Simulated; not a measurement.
# GeCF (quartet): PBE, BLYP, r2SCAN, B97M-V, PBE0, B3LYP, wB97M-V, B2PLYP over vertical spin and charge gaps, def2-QZVPP

Aim: run GeCF (quartet) with these functionals over vertical spin and charge gaps, and hold them against the top wave-function level at the same points.

Method: def2-QZVPP, all electrons in the functionals, frozen cores in the correlation of double hybrids and RPA; program: unnamed code, Gaussian basis.

To be run: PBE, BLYP, r2SCAN, B97M-V, PBE0, B3LYP, wB97M-V, B2PLYP, at charge 0, quartet; charge 0, doublet; charge 0, sextet; charge 1, triplet; charge 1, quintet (not every functional at every point).

10 further runs of the same task are left out: 2 that didn't finish, 8 set aside as unsound or not needed.

## 1. The geometry

The geometry is a PBE0/def2-TZVP stationary point (not a proven minimum). No spin-orbit coupling is included. The filled d shell of Ge may be among the frozen orbitals whatever the setting's name suggests.

3 atoms, charge 0, spin multiplicity 4.

Atoms are counted from 1 here; the program's logs count them from 0.

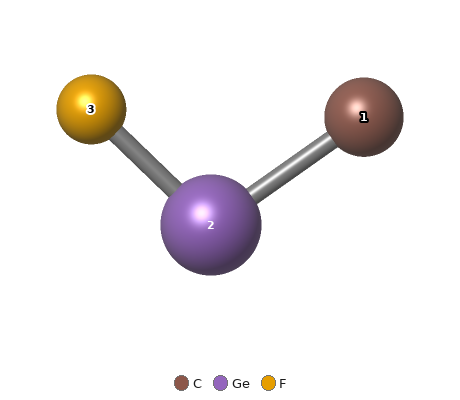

The structure; carbon brown, germanium purple, fluorine amber; atoms are numbered from 1 in the order of the file.

No dispersion term is added; B97M-V, wB97M-V hold VV10 nonlocal correlation. B3LYP takes the VWN-RPA correlation.

The geometry shown and the zero of energy belong to the point charge 0, quartet. The yardstick, RCCSD(T), and other wave-function levels (R restricted, U unrestricted, valence and pair active spaces) come from earlier runs.

## 2. PBE, charge 0, quartet

in.yaml reads:

```yaml
crystal:
  periodic: [false, false, false]
  atoms:
    - {symbol: C, position_ang: [0.000000, -1.003813, 1.529108]}
    - {symbol: Ge, position_ang: [0.000000, 0.345191, 0.093628]}
    - {symbol: F, position_ang: [0.000000, -0.685225, -1.324681]}
basis:
  gaussian: {orbitals: "def2-QZVPP.json"}
magnetization: {spin_polarized: true, initial_magnetization: 3}
hamiltonian: {xc: {name: PBE}}
output: {orbitals: {seedname: orbitals}}
```

Run with:

```bash
$ dft run in.yaml --threads 1 --pin off --events-out ev --progress --plain --max-ram 2393MiB
```

Output:

```text
Functional definition: PBE
  name "PBE"
  cite "Perdew, Burke & Ernzerhof, Phys. Rev. Lett. 77, 3865 (1996) doi:10.1103/PhysRevLett.77.3865"
  parent pbe
  parameter kappa = 0.804
  parameter beta = 0.06672455060314922
  exchange = pbe_x(kappa = kappa, mu = beta*pi^2/3)
  correlation = pbe_c(beta = beta)
855 factors; their error is unknown
mean field evaluation 1: about -60251.5409 eV, gradient 4.0e1 eV
mean field evaluation 2: about -60198.4602 eV, gradient 1.1e2 eV
mean field evaluation 4: about -60257.9992 eV, gradient 5.3e0 eV
mean field evaluation 8: about -60258.1358 eV, gradient 7.1e-2 eV
mean field evaluation 16: about -60258.1257 eV, gradient 1.9e-4 eV
mean field -60258.12570050 eV, -2214.4452750689 hartree, gradient 2.1e-5 eV, S^2 3.753689; 0 other end points of the search recorded, 0 dependent functions left out
reference -60258.12573567 eV, -2214.4452763613 hartree; 25, 22 occupied and 178, 181 virtual orbitals, 855 factors
Total energy: -60258.12573567 eV, -2214.4452763613 hartree
```

It took 4.4 s on 1 thread of Arm Neoverse V2, shared host.

From the report: ⟨S²⟩ of the determinant 3.754 (pure quartet: 3.75).

## 3. PBE, charge 0, sextet

in.yaml, as its differences from that of step 2:

```diff
@@ -8,3 +8,3 @@
   gaussian: {orbitals: "def2-QZVPP.json"}
-magnetization: {spin_polarized: true, initial_magnetization: 3}
+magnetization: {spin_polarized: true, initial_magnetization: 5}
 hamiltonian: {xc: {name: PBE}}
```

The command is unchanged.

Output:

```text
Functional definition: PBE
  name "PBE"
  cite "Perdew, Burke & Ernzerhof, Phys. Rev. Lett. 77, 3865 (1996) doi:10.1103/PhysRevLett.77.3865"
  parent pbe
  parameter kappa = 0.804
  parameter beta = 0.06672455060314922
  exchange = pbe_x(kappa = kappa, mu = beta*pi^2/3)
  correlation = pbe_c(beta = beta)
855 factors; their error is unknown
mean field evaluation 1: about -60250.6498 eV, gradient 2.9e1 eV
mean field evaluation 2: about -60235.1382 eV, gradient 6.8e1 eV
mean field evaluation 4: about -60253.5962 eV, gradient 7.4e0 eV
mean field evaluation 8: about -60253.8461 eV, gradient 7.3e-2 eV
mean field evaluation 16: about -60253.8360 eV, gradient 2.6e-5 eV
mean field -60253.83599440 eV, -2214.2876312773 hartree, gradient 2.6e-5 eV, S^2 8.753331; 0 other end points of the search recorded, 0 dependent functions left out
reference -60253.83603372 eV, -2214.2876327221 hartree; 26, 21 occupied and 177, 182 virtual orbitals, 855 factors
Total energy: -60253.83603372 eV, -2214.2876327221 hartree
```

Run time: 4.2 s. Hardware: 1 thread of Arm Neoverse V2, shared host.

From the report: ⟨S²⟩ of the determinant 8.753 (pure sextet: 8.75).

From charge 0, quartet: +413.9 kJ/mol.

## 4. PBE, charge 1, quintet

in.yaml, as its differences from that of step 3:

```diff
@@ -8,3 +8,4 @@
   gaussian: {orbitals: "def2-QZVPP.json"}
-magnetization: {spin_polarized: true, initial_magnetization: 5}
+total_charge: 1
+magnetization: {spin_polarized: true, initial_magnetization: 4}
 hamiltonian: {xc: {name: PBE}}
```

Launched as before.

Output:

```text
Functional definition: PBE
  name "PBE"
  cite "Perdew, Burke & Ernzerhof, Phys. Rev. Lett. 77, 3865 (1996) doi:10.1103/PhysRevLett.77.3865"
  parent pbe
  parameter kappa = 0.804
  parameter beta = 0.06672455060314922
  exchange = pbe_x(kappa = kappa, mu = beta*pi^2/3)
  correlation = pbe_c(beta = beta)
855 factors; their error is unknown
mean field evaluation 1: about -60229.8212 eV, gradient 7.4e1 eV
mean field evaluation 2: about -59973.9294 eV, gradient 1.9e2 eV
mean field evaluation 4: about -60235.2987 eV, gradient 4.4e1 eV
mean field evaluation 8: about -60246.7293 eV, gradient 6.5e-1 eV
mean field evaluation 16: about -60246.7222 eV, gradient 2.5e-4 eV
mean field evaluation 32: about -60246.4758 eV, gradient 7.3e0 eV
mean field -60246.72218167 eV, -2214.0262034813 hartree, gradient 4.3e-5 eV, S^2 6.003028; 1 other end points of the search recorded, 0 dependent functions left out
reference -60246.72222441 eV, -2214.0262050520 hartree; 25, 21 occupied and 178, 182 virtual orbitals, 855 factors
Total energy: -60246.72222441 eV, -2214.0262050520 hartree
```

Wall time 7.5 s (1 thread of Arm Neoverse V2, shared host).

From the report: ⟨S²⟩ of the determinant 6.003 (pure quintet: 6.00).

From charge 0, quartet: +1100.3 kJ/mol.

## 5. BLYP, charge 0, quartet

in.yaml, as its differences from that of step 4:

```diff
@@ -8,5 +8,3 @@
   gaussian: {orbitals: "def2-QZVPP.json"}
-total_charge: 1
-magnetization: {spin_polarized: true, initial_magnetization: 4}
-hamiltonian: {xc: {name: PBE}}
-output: {orbitals: {seedname: orbitals}}
+magnetization: {spin_polarized: true, initial_magnetization: 3}
+hamiltonian: {xc: {name: BLYP}}
```

Same command.

Output:

```text
Functional definition: BLYP
  name "BLYP"
  cite "Becke, Phys. Rev. A 38, 3098 (1988) doi:10.1103/PhysRevA.38.3098"
  cite "Lee, Yang & Parr, Phys. Rev. B 37, 785 (1988) doi:10.1103/PhysRevB.37.785"
  parameter beta = 0.0042
  parameter a = 0.04918
  parameter b = 0.132
  parameter c = 0.2533
  parameter d = 0.349
  exchange = b88_x(beta = beta)
  correlation = lyp_c(a = a, b = b, c = c, d = d)
855 factors; their error is unknown
mean field evaluation 1: about -60264.6690 eV, gradient 4.2e1 eV
mean field evaluation 2: about -60203.7224 eV, gradient 1.1e2 eV
mean field evaluation 4: about -60271.6501 eV, gradient 9.4e0 eV
mean field evaluation 8: about -60271.9803 eV, gradient 7.6e-2 eV
mean field evaluation 16: about -60271.9706 eV, gradient 8.3e-5 eV
mean field -60271.97063270 eV, -2214.9540669429 hartree, gradient 1.7e-5 eV, S^2 3.754014; 0 other end points of the search recorded, 0 dependent functions left out
reference -60271.97089124 eV, -2214.9540764440 hartree; 25, 22 occupied and 178, 181 virtual orbitals, 855 factors
Total energy: -60271.97089124 eV, -2214.9540764440 hartree
```

Wall time 4.5 s (1 thread of Arm Neoverse V2, shared host).

From the report: ⟨S²⟩ of the determinant 3.754 (pure quartet: 3.75).

## 6. BLYP, charge 0, sextet

in.yaml, as its differences from that of step 5:

```diff
@@ -8,3 +8,3 @@
   gaussian: {orbitals: "def2-QZVPP.json"}
-magnetization: {spin_polarized: true, initial_magnetization: 3}
+magnetization: {spin_polarized: true, initial_magnetization: 5}
 hamiltonian: {xc: {name: BLYP}}
```

Launched as before.

Output:

```text
Functional definition: BLYP
  name "BLYP"
  cite "Becke, Phys. Rev. A 38, 3098 (1988) doi:10.1103/PhysRevA.38.3098"
  cite "Lee, Yang & Parr, Phys. Rev. B 37, 785 (1988) doi:10.1103/PhysRevB.37.785"
  parameter beta = 0.0042
  parameter a = 0.04918
  parameter b = 0.132
  parameter c = 0.2533
  parameter d = 0.349
  exchange = b88_x(beta = beta)
  correlation = lyp_c(a = a, b = b, c = c, d = d)
855 factors; their error is unknown
mean field evaluation 1: about -60263.7774 eV, gradient 3.2e1 eV
mean field evaluation 2: about -60243.3581 eV, gradient 7.8e1 eV
mean field evaluation 4: about -60267.0209 eV, gradient 8.2e0 eV
mean field evaluation 8: about -60267.3314 eV, gradient 8.1e-2 eV
mean field evaluation 16: about -60267.3215 eV, gradient 2.6e-5 eV
mean field -60267.32146916 eV, -2214.7832133337 hartree, gradient 2.7e-5 eV, S^2 8.753671; 0 other end points of the search recorded, 0 dependent functions left out
reference -60267.32173489 eV, -2214.7832230994 hartree; 26, 21 occupied and 177, 182 virtual orbitals, 855 factors
Total energy: -60267.32173489 eV, -2214.7832230994 hartree
```

Run time: 4.2 s. Hardware: 1 thread of Arm Neoverse V2, shared host.

From the report: ⟨S²⟩ of the determinant 8.754 (pure sextet: 8.75).

From charge 0, quartet: +448.6 kJ/mol.

## 7. BLYP, charge 1, quintet

in.yaml, as its differences from that of step 6:

```diff
@@ -8,3 +8,4 @@
   gaussian: {orbitals: "def2-QZVPP.json"}
-magnetization: {spin_polarized: true, initial_magnetization: 5}
+total_charge: 1
+magnetization: {spin_polarized: true, initial_magnetization: 4}
 hamiltonian: {xc: {name: BLYP}}
```

Launched as before.

Output:

```text
Functional definition: BLYP
  name "BLYP"
  cite "Becke, Phys. Rev. A 38, 3098 (1988) doi:10.1103/PhysRevA.38.3098"
  cite "Lee, Yang & Parr, Phys. Rev. B 37, 785 (1988) doi:10.1103/PhysRevB.37.785"
  parameter beta = 0.0042
  parameter a = 0.04918
  parameter b = 0.132
  parameter c = 0.2533
  parameter d = 0.349
  exchange = b88_x(beta = beta)
  correlation = lyp_c(a = a, b = b, c = c, d = d)
855 factors; their error is unknown
mean field evaluation 1: about -60242.4969 eV, gradient 7.6e1 eV
mean field evaluation 2: about -59981.4657 eV, gradient 1.9e2 eV
mean field evaluation 4: about -60243.8017 eV, gradient 5.5e1 eV
mean field evaluation 8: about -60260.4641 eV, gradient 7.9e-1 eV
mean field evaluation 16: about -60260.4584 eV, gradient 2.6e-3 eV
mean field evaluation 32: about -60258.4530 eV, gradient 7.7e0 eV
mean field -60260.45839087 eV, -2214.5309998588 hartree, gradient 2.7e-5 eV, S^2 6.003230; 4 other end points of the search recorded, 0 dependent functions left out
reference -60260.45867232 eV, -2214.5310102017 hartree; 25, 21 occupied and 178, 182 virtual orbitals, 855 factors
Total energy: -60260.45867232 eV, -2214.5310102017 hartree
```

It took 16 s on 1 thread of Arm Neoverse V2, shared host; peak memory 0.39 GiB.

From the report: ⟨S²⟩ of the determinant 6.003 (pure quintet: 6.00).

From charge 0, quartet: +1110.8 kJ/mol.

## 8. r2SCAN, charge 0, quartet

in.yaml, as its differences from that of step 7:

```diff
@@ -8,4 +8,3 @@
   gaussian: {orbitals: "def2-QZVPP.json"}
-total_charge: 1
-magnetization: {spin_polarized: true, initial_magnetization: 4}
-hamiltonian: {xc: {name: BLYP}}
+magnetization: {spin_polarized: true, initial_magnetization: 3}
+hamiltonian: {xc: {name: r2SCAN}}
```

The command is unchanged.

Output:

```text
Functional definition: r2SCAN
  name "r2SCAN"
  cite "Furness, Kaplan, Ning, Perdew & Sun, J. Phys. Chem. Lett. 11, 8208 (2020) doi:10.1021/acs.jpclett.0c02405"
  cite "Furness, Kaplan, Ning, Perdew & Sun, J. Phys. Chem. Lett. 11, 9248 (2020) doi:10.1021/acs.jpclett.0c03077"
  parent r2scan
  parameter k0 = 0.174
  parameter k1 = 0.065
  parameter a1 = 4.9479
  exchange = r2scan_x(k0 = k0, k1 = k1, a1 = a1)
  correlation = r2scan_c
855 factors; their error is unknown
mean field evaluation 1: about -60263.3627 eV, gradient 3.5e1 eV
mean field evaluation 2: about -60231.5031 eV, gradient 8.7e1 eV
mean field evaluation 4: about -60268.4349 eV, gradient 4.3e0 eV
mean field evaluation 8: about -60268.5333 eV, gradient 1.2e-1 eV
mean field evaluation 16: about -60268.5270 eV, gradient 6.2e-4 eV
mean field -60268.52698234 eV, -2214.8275151262 hartree, gradient 3.8e-5 eV, S^2 3.757668; 0 other end points of the search recorded, 0 dependent functions left out
reference -60268.52699628 eV, -2214.8275156386 hartree; 25, 22 occupied and 178, 181 virtual orbitals, 855 factors
Total energy: -60268.52699628 eV, -2214.8275156386 hartree
```

It took 12 s on 1 thread of Arm Neoverse V2, shared host; peak memory 0.27 GiB.

From the report: ⟨S²⟩ of the determinant 3.758 (pure quartet: 3.75).

## 9. r2SCAN, charge 0, sextet

in.yaml, as its differences from that of step 8:

```diff
@@ -8,3 +8,3 @@
   gaussian: {orbitals: "def2-QZVPP.json"}
-magnetization: {spin_polarized: true, initial_magnetization: 3}
+magnetization: {spin_polarized: true, initial_magnetization: 5}
 hamiltonian: {xc: {name: r2SCAN}}
```

The command is unchanged.

Output:

```text
Functional definition: r2SCAN
  name "r2SCAN"
  cite "Furness, Kaplan, Ning, Perdew & Sun, J. Phys. Chem. Lett. 11, 8208 (2020) doi:10.1021/acs.jpclett.0c02405"
  cite "Furness, Kaplan, Ning, Perdew & Sun, J. Phys. Chem. Lett. 11, 9248 (2020) doi:10.1021/acs.jpclett.0c03077"
  parent r2scan
  parameter k0 = 0.174
  parameter k1 = 0.065
  parameter a1 = 4.9479
  exchange = r2scan_x(k0 = k0, k1 = k1, a1 = a1)
  correlation = r2scan_c
855 factors; their error is unknown
mean field evaluation 1: about -60261.9969 eV, gradient 2.5e1 eV
mean field evaluation 2: about -60255.4810 eV, gradient 4.9e1 eV
mean field evaluation 4: about -60264.5544 eV, gradient 5.1e0 eV
mean field evaluation 8: about -60264.6876 eV, gradient 7.0e-2 eV
mean field evaluation 16: about -60264.6805 eV, gradient 4.6e-5 eV
mean field -60264.68047807 eV, -2214.6861587016 hartree, gradient 4.9e-5 eV, S^2 8.757199; 0 other end points of the search recorded, 0 dependent functions left out
reference -60264.68049380 eV, -2214.6861592794 hartree; 26, 21 occupied and 177, 182 virtual orbitals, 855 factors
Total energy: -60264.68049380 eV, -2214.6861592794 hartree
```

It took 9.5 s on 1 thread of Arm Neoverse V2, shared host; peak memory 0.27 GiB.

From the report: ⟨S²⟩ of the determinant 8.757 (pure sextet: 8.75).

From charge 0, quartet: +371.1 kJ/mol.

## 10. r2SCAN, charge 1, quintet

in.yaml, as its differences from that of step 9:

```diff
@@ -8,3 +8,4 @@
   gaussian: {orbitals: "def2-QZVPP.json"}
-magnetization: {spin_polarized: true, initial_magnetization: 5}
+total_charge: 1
+magnetization: {spin_polarized: true, initial_magnetization: 4}
 hamiltonian: {xc: {name: r2SCAN}}
```

The command is unchanged.

Output:

```text
Functional definition: r2SCAN
  name "r2SCAN"
  cite "Furness, Kaplan, Ning, Perdew & Sun, J. Phys. Chem. Lett. 11, 8208 (2020) doi:10.1021/acs.jpclett.0c02405"
  cite "Furness, Kaplan, Ning, Perdew & Sun, J. Phys. Chem. Lett. 11, 9248 (2020) doi:10.1021/acs.jpclett.0c03077"
  parent r2scan
  parameter k0 = 0.174
  parameter k1 = 0.065
  parameter a1 = 4.9479
  exchange = r2scan_x(k0 = k0, k1 = k1, a1 = a1)
  correlation = r2scan_c
855 factors; their error is unknown
mean field evaluation 1: about -60242.8918 eV, gradient 6.8e1 eV
mean field evaluation 2: about -60013.8648 eV, gradient 1.9e2 eV
mean field evaluation 4: about -60250.1268 eV, gradient 3.5e1 eV
mean field evaluation 8: about -60257.3137 eV, gradient 3.3e-1 eV
mean field evaluation 16: about -60257.3072 eV, gradient 2.5e-3 eV
mean field -60257.30724659 eV, -2214.4151974423 hartree, gradient 2.9e-5 eV, S^2 6.007045; 0 other end points of the search recorded, 0 dependent functions left out
reference -60257.30726174 eV, -2214.4151979991 hartree; 25, 21 occupied and 178, 182 virtual orbitals, 855 factors
Total energy: -60257.30726174 eV, -2214.4151979991 hartree
```

It took 16 s on 1 thread of Arm Neoverse V2, shared host; peak memory 0.41 GiB.

From the report: ⟨S²⟩ of the determinant 6.007 (pure quintet: 6.00).

From charge 0, quartet: +1082.5 kJ/mol.

## 11. B97M-V, charge 0, quartet

in.yaml, as its differences from that of step 10:

```diff
@@ -8,4 +8,3 @@
   gaussian: {orbitals: "def2-QZVPP.json"}
-total_charge: 1
-magnetization: {spin_polarized: true, initial_magnetization: 4}
-hamiltonian: {xc: {name: r2SCAN}}
+magnetization: {spin_polarized: true, initial_magnetization: 3}
+hamiltonian: {xc: {name: B97M-V}}
```

Launched as before.

Output (excerpt; [...] marks lines left out):

```text
Functional definition: B97M-V
  name "B97M-V"
  cite "Mardirossian & Head-Gordon, J. Chem. Phys. 142, 074111 (2015) doi:10.1063/1.4907719"
  cite "Becke, J. Chem. Phys. 107, 8554 (1997) doi:10.1063/1.475007"
  cite "Vydrov & Van Voorhis, J. Chem. Phys. 133, 244103 (2010) doi:10.1063/1.3521275"
  # Of w^i u^j: cxij and so on, Table III.
[...]
  gx(w, u) = cx00 + cx01*u + cx02*u^2 + (cx10 + cx11*u)*w
  gss(w, u) = css00 + css02*u^2 + css10*w + (css32*w^3 + css42*w^4)*u^2
  gos(w, u) = cos00 + cos01*u + cos03*u^3 + cos10*w + cos32*w^3*u^2
[...]
      + integral(e_c_pw_mod_opposite_spin*gos(b97_w_opposite, b97_u_opposite)) + vv10(b, c)
855 factors; their error is unknown
[...]
mean field -60258.79305336 eV, -2214.4697998340 hartree, gradient 5.5e-5 eV, S^2 3.758003; 0 other end points of the search recorded, 0 dependent functions left out
reference -60258.79310547 eV, -2214.4698017490 hartree; 25, 22 occupied and 178, 181 virtual orbitals, 855 factors
Total energy: -60258.79310547 eV, -2214.4698017490 hartree
```

Run time: 17 s. Hardware: 1 thread of Arm Neoverse V2, shared host; peak memory 0.33 GiB.

From the report: ⟨S²⟩ of the determinant 3.758 (pure quartet: 3.75).

## 12. B97M-V, charge 0, sextet

in.yaml, as its differences from that of step 11:

```diff
@@ -8,3 +8,3 @@
   gaussian: {orbitals: "def2-QZVPP.json"}
-magnetization: {spin_polarized: true, initial_magnetization: 3}
+magnetization: {spin_polarized: true, initial_magnetization: 5}
 hamiltonian: {xc: {name: B97M-V}}
```

Same command.

Output (excerpt; [...] marks lines left out):

```text
Functional definition: B97M-V
  name "B97M-V"
  cite "Mardirossian & Head-Gordon, J. Chem. Phys. 142, 074111 (2015) doi:10.1063/1.4907719"
  cite "Becke, J. Chem. Phys. 107, 8554 (1997) doi:10.1063/1.475007"
  cite "Vydrov & Van Voorhis, J. Chem. Phys. 133, 244103 (2010) doi:10.1063/1.3521275"
  # Of w^i u^j: cxij and so on, Table III.
[...]
  gx(w, u) = cx00 + cx01*u + cx02*u^2 + (cx10 + cx11*u)*w
  gss(w, u) = css00 + css02*u^2 + css10*w + (css32*w^3 + css42*w^4)*u^2
  gos(w, u) = cos00 + cos01*u + cos03*u^3 + cos10*w + cos32*w^3*u^2
[...]
      + integral(e_c_pw_mod_opposite_spin*gos(b97_w_opposite, b97_u_opposite)) + vv10(b, c)
855 factors; their error is unknown
[...]
mean field -60254.51523347 eV, -2214.3125928527 hartree, gradient 5.4e-5 eV, S^2 8.757243; 0 other end points of the search recorded, 0 dependent functions left out
reference -60254.51529006 eV, -2214.3125949323 hartree; 26, 21 occupied and 177, 182 virtual orbitals, 855 factors
Total energy: -60254.51529006 eV, -2214.3125949323 hartree
```

It took 18 s on 1 thread of Arm Neoverse V2, shared host; peak memory 0.33 GiB.

From the report: ⟨S²⟩ of the determinant 8.757 (pure sextet: 8.75).

From charge 0, quartet: +412.7 kJ/mol.

## 13. B97M-V, charge 1, quintet

in.yaml, as its differences from that of step 12:

```diff
@@ -8,3 +8,4 @@
   gaussian: {orbitals: "def2-QZVPP.json"}
-magnetization: {spin_polarized: true, initial_magnetization: 5}
+total_charge: 1
+magnetization: {spin_polarized: true, initial_magnetization: 4}
 hamiltonian: {xc: {name: B97M-V}}
```

Launched as before.

Output (excerpt; [...] marks lines left out):

```text
Functional definition: B97M-V
  name "B97M-V"
  cite "Mardirossian & Head-Gordon, J. Chem. Phys. 142, 074111 (2015) doi:10.1063/1.4907719"
  cite "Becke, J. Chem. Phys. 107, 8554 (1997) doi:10.1063/1.475007"
  cite "Vydrov & Van Voorhis, J. Chem. Phys. 133, 244103 (2010) doi:10.1063/1.3521275"
  # Of w^i u^j: cxij and so on, Table III.
[...]
  gx(w, u) = cx00 + cx01*u + cx02*u^2 + (cx10 + cx11*u)*w
  gss(w, u) = css00 + css02*u^2 + css10*w + (css32*w^3 + css42*w^4)*u^2
  gos(w, u) = cos00 + cos01*u + cos03*u^3 + cos10*w + cos32*w^3*u^2
[...]
      + integral(e_c_pw_mod_opposite_spin*gos(b97_w_opposite, b97_u_opposite)) + vv10(b, c)
855 factors; their error is unknown
[...]
mean field -60247.39416149 eV, -2214.0508982843 hartree, gradient 5.1e-5 eV, S^2 6.006741; 0 other end points of the search recorded, 0 dependent functions left out
reference -60247.39422178 eV, -2214.0509004998 hartree; 25, 21 occupied and 178, 182 virtual orbitals, 855 factors
Total energy: -60247.39422178 eV, -2214.0509004998 hartree
```

It took 19 s on 1 thread of Arm Neoverse V2, shared host; peak memory 0.33 GiB.

From the report: ⟨S²⟩ of the determinant 6.007 (pure quintet: 6.00).

From charge 0, quartet: +1099.8 kJ/mol.

## 14. PBE0, charge 0, quartet

in.yaml, as its differences from that of step 13:

```diff
@@ -8,4 +8,4 @@
   gaussian: {orbitals: "def2-QZVPP.json"}
-total_charge: 1
-magnetization: {spin_polarized: true, initial_magnetization: 4}
-hamiltonian: {xc: {name: B97M-V}}
+magnetization: {spin_polarized: true, initial_magnetization: 3}
+hamiltonian: {xc: {name: PBE0}}
+output: {orbitals: {seedname: orbitals}}
```

Launched as before.

Output:

```text
Functional definition: PBE0
  name "PBE0"
  cite "Adamo & Barone, J. Chem. Phys. 110, 6158 (1999) doi:10.1063/1.478522"
  cite "Perdew, Burke & Ernzerhof, Phys. Rev. Lett. 77, 3865 (1996) doi:10.1103/PhysRevLett.77.3865"
  parent pbe
  parameter a = 0.25
  parameter kappa = 0.804
  parameter beta = 0.06672455060314922
  exchange = (1 - a)*pbe_x(kappa = kappa, mu = beta*pi^2/3) + a*exact_x
  correlation = pbe_c(beta = beta)
902 factors; their error is unknown
mean field evaluation 1: about -60255.1353 eV, gradient 3.1e1 eV
mean field evaluation 2: about -60243.3172 eV, gradient 6.2e1 eV
mean field evaluation 4: about -60259.1551 eV, gradient 1.9e0 eV
mean field evaluation 8: about -60259.1851 eV, gradient 8.4e-2 eV
mean field evaluation 16: about -60259.3301 eV, gradient 6.2e-5 eV
mean field -60259.33011404 eV, -2214.4895364502 hartree, gradient 6.3e-5 eV, S^2 3.755948; 0 other end points of the search recorded, 0 dependent functions left out
reference -60259.33014082 eV, -2214.4895374342 hartree; 25, 22 occupied and 178, 181 virtual orbitals, 902 factors
Total energy: -60259.33014082 eV, -2214.4895374342 hartree
```

Run time: 7 s. Hardware: 1 thread of Arm Neoverse V2, shared host; peak memory 0.45 GiB.

From the report: ⟨S²⟩ of the determinant 3.756 (pure quartet: 3.75).

(Continued in part 2 of 2.)
